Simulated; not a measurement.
# Al: single-point calculation

Al (Fm-3m, 18 atoms in the cell), computed with DFT PBE, scalar-relativistic, plane waves, PAW, no spin polarisation.

The structure derives from an entry of the Crystallography Open Database. It belongs to a series of runs on one base structure; here: bulk in the cell of the (2 2 1) plane. Figures and captions count atoms from 1; the log counts them from 0 in places.

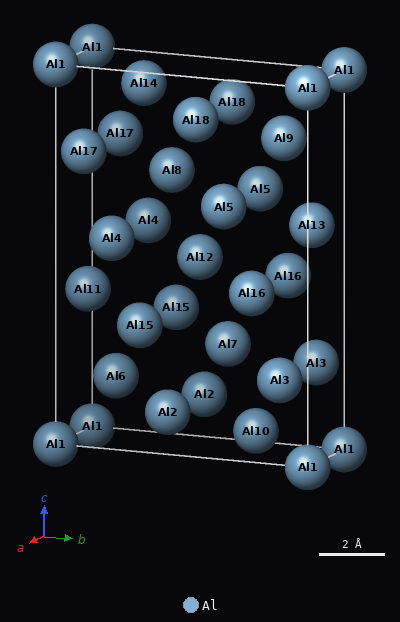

**Figure 1.** The structure (spheres-only view of the cell of the calculation, seen slightly off an axis; atoms are numbered from 1 in the order of the input). An atom can appear more than once, as a periodic image.

**Input file**
```yaml
crystal:
  lattice:
    - [2.857741536, 0.0, 0.0]
    - [0.0, 8.573224608, 0.0]
    - [0.0, 0.0, 12.1243705139]
  atoms:
    - { symbol: Al, position: [0.0, 0.0, 0.0] }
    - { symbol: Al, position: [0.0, 0.4444444444, 0.1111111111] }
    - { symbol: Al, position: [0.0, 0.8888888889, 0.2222222222] }
    - { symbol: Al, position: [1.0, 0.2222222222, 0.5555555556] }
    - { symbol: Al, position: [1.0, 0.6666666667, 0.6666666667] }
    - { symbol: Al, position: [0.5, 0.1666666667, 0.1666666667] }
    - { symbol: Al, position: [0.5, 0.6111111111, 0.2777777778] }
    - { symbol: Al, position: [0.5, 0.3888888889, 0.7222222222] }
    - { symbol: Al, position: [0.5, 0.8333333333, 0.8333333333] }
    - { symbol: Al, position: [0.5, 0.7222222222, 0.0555555556] }
    - { symbol: Al, position: [0.5, 0.0555555556, 0.3888888889] }
    - { symbol: Al, position: [0.5, 0.5, 0.5] }
    - { symbol: Al, position: [0.5, 0.9444444444, 0.6111111111] }
    - { symbol: Al, position: [0.5, 0.2777777778, 0.9444444444] }
    - { symbol: Al, position: [1.0, 0.3333333333, 0.3333333333] }
    - { symbol: Al, position: [1.0, 0.7777777778, 0.4444444444] }
    - { symbol: Al, position: [0.0, 0.1111111111, 0.7777777778] }
    - { symbol: Al, position: [0.0, 0.5555555556, 0.8888888889] }
basis:
  ecutwfc: 420
kpoints:
  mp_grid: { grid: [12, 4, 4] }
hamiltonian:
  xc: pbe
scf:
  occupations: { method: gaussian, width: 0.1 }
output:
  forces: true
  stress: true
  eigenvalues: true
```

Launched with:
```bash
dft run input.yaml --threads 4 --pin off --max-ram 11264MiB --backend cpu --events-out ev --progress --plain --runs-dir out
```

**The program's output**
```
Engine: dft, x86_64-unknown-linux-gnu
Pseudopotentials: kind: paw
Pseudopotential: Al, paw, valence charge 3, recommended cutoff 420 eV (normal), Al.paw
Functional definition: PBE
  parameter kappa = 0.804
  parameter beta = 0.06672455060314922
  exchange = pbe_x(kappa = kappa, mu = beta*pi^2/3)
  correlation = pbe_c(beta = beta)
Crystal: 18 atoms, lattice volume = 297.048 Å³
Basis set: ecut = 420 eV, 5785 PW (Γ), exchange–correlation on 40×120×180 points (8 copies of the dense FFT grid, shifted against one another)
Bands: 45, of which v1, the nominal top of the filled ones, is band 27 counted from 1 (26 counted from 0)
Symmetry: 72 space group operations
Space group: Fm-3m (ITA 225), of the structure as read, at distance tolerance 6.7e-5 Å
k-points: 70 of 192
Non-local potential: Al, projectors of the file, l = 0: 2, l = 1: 2, l = 2: 1
PAW form: soft (Blöchl's): semilocal exchange-correlation on the pseudo side does not see the compensation charge
PAW one-centre angular grid: Al, 110 points (default); XC on 64 Gauss nodes
Initial density: superposition of atomic densities (neutral atoms: chi_scale 0, normalization atom), corrected by the library's trained network
Initial wavefunctions: pseudopotential atomic-orbital guess
Functional: x = pbe(κ = 0.804, μ = 0.2195149727645171), c = pbe(β = 0.06672455060314922)
SCF iter   1: F=—  HF=-9675.094569 eV  |F-HF|=—  |Δ(HF+E_count)|=         —  Δρ=4.90e-4  dr2=2.52e-4  ethr=1.77e-3  ⟨swp⟩=7.3  Hψ=15346  notcnv=0  defer=23
preconditioner: auto → Kerker (q_TF=auto, 2.053 Å⁻¹)  [metal: Δε(μ)=0.014 eV  Ē_g=6.914 eV  σ=0.100 eV  W_gap=0.08  n_scr=30 (ndim 8)  ℏωp=15.8 eV  f_vac=0.000  D(μ)=7.03/eV (n_scr^D=30)]
SCF iter   2: F=—  HF=-9675.095879 eV  |F-HF|=—  |Δ(HF+E_count)|=   1.31e-3  Δρ=2.78e-4  dr2=9.07e-5  ethr=4.67e-7  ⟨swp⟩=2.2  Hψ=5552  notcnv=0  defer=30
SCF iter   3: F=—  HF=-9675.096557 eV  |F-HF|=—  |Δ(HF+E_count)|=   6.78e-4  Δρ=2.54e-5  dr2=1.27e-6  ethr=1.68e-7  ⟨swp⟩=2.0  Hψ=4348  notcnv=0  defer=30
SCF iter   4: F=—  HF=-9675.096557 eV  |F-HF|=—  |Δ(HF+E_count)|=   1.63e-7  Δρ=7.52e-6  dr2=1.18e-7  ethr=2.36e-9  ⟨swp⟩=1.7  Hψ=3473  notcnv=0  defer=30
iter 5 did not close the SCF: its close was put off for the readings that it lacked (scf_convergence_deferred on its scf_iter line)
SCF iter   5: F=-9675.096557 eV  HF=-9675.096557 eV  |F-HF|=5.00e-10  |Δ(HF+E_count)|=   3.59e-8  Δρ=6.08e-7  dr2=9.19e-10  ethr=2.19e-10  ⟨swp⟩=2.0  Hψ=4338  notcnv=0  defer=30
SCF iter   6: F=-9675.096557 eV  HF=-9675.096557 eV  |F-HF|=1.64e-11  |Δ(HF+E_count)|=  3.57e-10  Δρ=1.10e-7  dr2=3.78e-11  ethr=1.70e-12  ⟨swp⟩=13.0  Hψ=13665  notcnv=0
the search or the solves at the SCF's close seem to have found levels that the self-consistency loop had missed (the run counts 1). By its estimate they hold under 1e-12 electrons; where the run keeps them, the occupations were computed again with them
SCF 1 converged in 6 iterations: F = -9675.096557 eV  dr2 = 3.78e-11
  greatest PAW one-centre occupation: 0.446 electrons in one spin orbital (limit 2), on the Al atom at site 17 (counted from 0), in its partial waves of l = 0
```

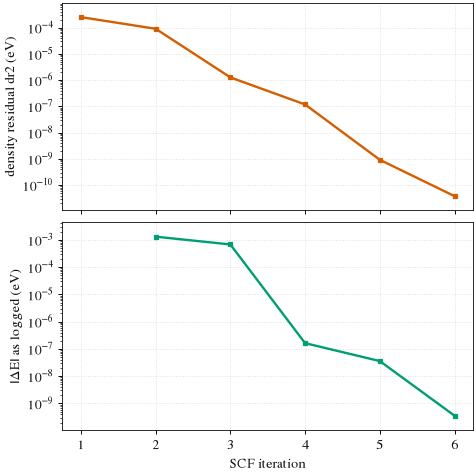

**Figure 2.** Convergence of the self-consistent field: density residual dr2 and size of the energy change against the SCF iteration. The residual falls at every step.

```
SCF converged after 6 iterations
Free energy (F): -9675.096557 eV
Harris-Foulkes:  -9675.096557 eV  (|F-HF|=1.64e-11)
Internal energy: -9675.061457 eV  (E = F + TS)
E sigma→0 (E₀):  -9675.079007 eV
Entropy (-TS):   -0.035101 eV (-1.950 meV/atom)
Fermi energy:    7.892787 eV
--- Per-component energies (eV) ---
  E_band       = 190.141881
  E_kinetic    = 409.698202
  E_local      = 178.160585  (includes V_loc(G=0)·N_el)
  E_nonlocal   = 185.553828
  E_hartree    = 1.871154
  E_xc         = -715.124590
  E_vxc        = -521.172782  (∫ρ·V_xc dr)
  E_paw        = -8412.021642  (= ΣΔE_a)
  E_vpaw       = -65.840239  (= ΣTr[D̂ρ^β])
  E_aug_tail   = -0.000040  (compensation charges beyond the density's cutoff)
  E_ewald      = -1323.198955
  E_smearing   = -0.035101  (= −TS)
  E_closure    = 0.000000  (closes the sum)
  Σ components = -9675.096557   (vs F -9675.096557, Δ=0.00e0)
--- Forces (eV/Å), atoms counted from 1 ---
  atom   1  Al     0.00000000     0.00000000    -0.00000000
  atom   2  Al     0.00000000     0.00000000     0.00000000
  atom   3  Al     0.00000000     0.00000000    -0.00000000
  atom   4  Al     0.00000000    -0.00000000    -0.00000000
  atom   5  Al     0.00000000     0.00000000    -0.00000000
  atom   6  Al    -0.00000000     0.00000000     0.00000000
  atom   7  Al     0.00000000     0.00000000    -0.00000000
  atom   8  Al     0.00000000    -0.00000000    -0.00000000
  atom   9  Al     0.00000000     0.00000000    -0.00000000
  atom  10  Al     0.00000000     0.00000000     0.00000000
  atom  11  Al     0.00000000     0.00000000     0.00000000
  atom  12  Al     0.00000000     0.00000000     0.00000000
  atom  13  Al    -0.00000000     0.00000000     0.00000000
  atom  14  Al    -0.00000000    -0.00000000    -0.00000000
  atom  15  Al     0.00000000     0.00000000    -0.00000000
  atom  16  Al     0.00000000     0.00000000     0.00000000
  atom  17  Al     0.00000000    -0.00000000    -0.00000000
  atom  18  Al     0.00000000     0.00000000    -0.00000000
  max |Σ_I F_I| component: 1.03e-25 eV/Å
--- Stress (GPa, compression-positive) ---
        0.267815       0.000000      -0.000000
        0.000000       0.199460      -0.366099
       -0.000000      -0.366099      -0.763842
  P = ⅓ Tr σ = -0.0989 GPa (-0.989 kbar)
--- Band table (eV; the first three rows and the last of 70) ---
  k-point 0: bands = ["-3.1835", "-2.1805", "-2.1805", "-1.1846", "-1.1846", "-0.1961", "-0.1961", "-0.1956", "-0.1956", "0.7866", "0.7866", "2.7274", "2.7274", "2.7291", "2.7291", "4.5941", "4.5941", "5.0241", "5.6024", "5.6024", "5.6099", "5.6099", "6.3387", "7.4428", "7.4428", "7.4900", "7.4900", "8.4357", "8.4357", "8.7050", "8.7050", "12.0175", "12.0175", "12.9379", "12.9379", "13.1665", "13.2524", "13.2524", "13.5395", "13.5397", "13.8821", "13.8821", "14.1475", "14.1475", "14.3967"]
  k-point 1: bands = ["-3.1206", "-2.6184", "-1.6195", "-1.1226", "-1.1226", "-0.6277", "-0.6275", "-0.1340", "0.3569", "0.3578", "1.8210", "1.8225", "1.8225", "3.7285", "3.7451", "4.2639", "4.6266", "4.6654", "4.9253", "5.1859", "6.1350", "6.1390", "6.1390", "6.5546", "7.0783", "7.5581", "7.7651", "8.9452", "8.9535", "9.4204", "9.6588", "10.2972", "11.6855", "11.9283", "11.9502", "12.1484", "13.5931", "13.7625", "14.0215", "14.2017", "14.2053", "14.2209", "14.4086", "14.6411", "14.6411"]
  k-point 2: bands = ["-2.9321", "-2.9321", "-0.9368", "-0.9368", "-0.9368", "-0.9368", "-0.9367", "-0.9367", "1.0299", "1.0299", "1.0311", "1.0311", "2.9690", "2.9690", "4.7468", "4.7468", "4.7513", "4.7513", "4.8977", "4.8977", "5.0095", "5.0095", "6.7916", "6.7916", "7.0783", "7.0783", "8.6444", "8.6444", "10.4210", "10.4210", "10.4999", "10.4999", "10.5069", "10.5069", "10.7488", "10.7488", "13.7537", "13.7537", "14.3668", "14.3668", "14.3753", "14.3753", "15.0136", "15.0136", "15.3790"]
  k-point 69: bands = ["2.0022", "2.0022", "2.0022", "2.0022", "2.0043", "2.0043", "2.0043", "2.0043", "3.8836", "3.8836", "3.8836", "3.8836", "3.9169", "3.9169", "3.9169", "3.9169", "5.8393", "5.8393", "5.8393", "5.8393", "5.8459", "5.8459", "5.8459", "5.8459", "7.0969", "7.0969", "7.0979", "7.0979", "7.7030", "7.7030", "7.7030", "7.7030", "7.9332", "7.9332", "7.9332", "7.9332", "8.1077", "8.1077", "9.0497", "9.0497", "11.2467", "11.2467", "11.2467", "11.2467", "11.6355"]
```

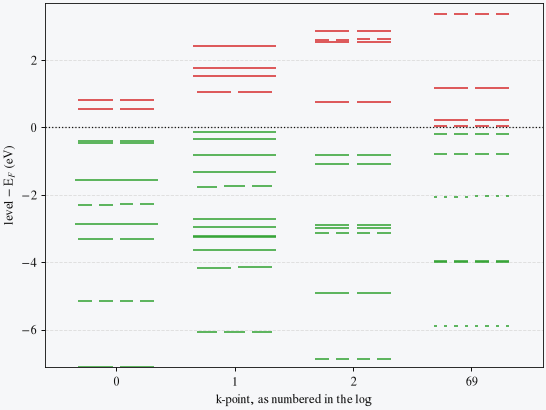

**Figure 3.** Kohn–Sham levels near the Fermi level (dotted) at the few k-points that the log prints; levels within 0.02 eV of each other stand side by side. The system is metallic on the full mesh.

**Results in brief**

```csv
quantity,value
outcome,converged
space group (tolerance 0.01 Å),Fm-3m (225)
electrons treated,54
free energy,−9675.0966 eV
Fermi energy,7.893 eV
gap on the k-point mesh,none (metallic)
pressure,−0.10 GPa
largest force (length of the vector),under 0.001 eV/Å
hardware,"4 threads of Intel Xeon @ 2.50GHz (Skylake/Cascade Lake), 189 GiB of memory available, shared host"
wall time,39 s (CPU time 2.5 min)
peak memory,1.1 GiB
```
